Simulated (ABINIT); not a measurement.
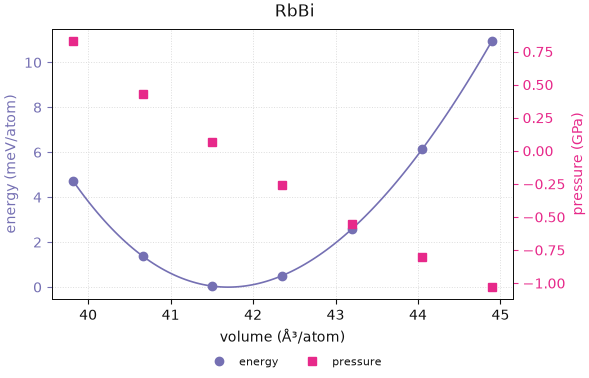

The picture above shows the energy and pressure against volume for RbBi, space group P4/mmm (No. 123).

Cell as given: a = 4.685 Å, b = 4.685 Å, c = 3.859 Å, α = 90.00°, β = 90.00°, γ = 90.00°; 2 atoms.

Calculation (ABINIT 10.8.3): plane-wave DFT, no spin polarisation; energies at scaled volumes of the given cell, shape and fractions fixed, counted from the fit's minimum, third-order Birch-Murnaghan fit. Level: PBE.

- k mesh: 6×6×7
- occupations: Fermi–Dirac
- smearing width: 0.05 eV
- potentials: JTH PAW PBE v2.0
- wave cutoff: 598.7 eV
- program settings: ecut fine grid 1197.3 eV

> How stiff is the solid, and where is its volume at rest?

A third-order Birch–Murnaghan fit gives V0 = 41.70 Å³/atom, B0 = 16.4 GPa and B′ = 4.5.

> How does the pressure vary with volume?

It falls from 0.83 GPa at volume 39.81 Å³/atom to −1.03 GPa at 44.90 Å³/atom, and changes sign near 41.69 Å³/atom.

Limits of the calculation: pressures at fixed basis lie under the slope of the energies; spin-orbit coupling left out, heavy elements; shape and atomic fractions are frozen while scaling, which makes layered, chain and framework solids too stiff.

The computed values:

```tsv
volume (Å³/atom)	energy (meV/atom)	pressure (GPa)
39.81	4.74	0.83
40.66	1.38	0.43
41.51	0.04	0.07
42.35	0.51	-0.26
43.20	2.60	-0.55
44.05	6.13	-0.80
44.90	10.95	-1.03
```

Timing: the PBE equation of state behind this (2 atoms in its input) took 7.1 min (wall time) on one thread of Arm Neoverse V1. Command: `abinit run.abi > log 2>&1`. The host was shared, so the time is rough.
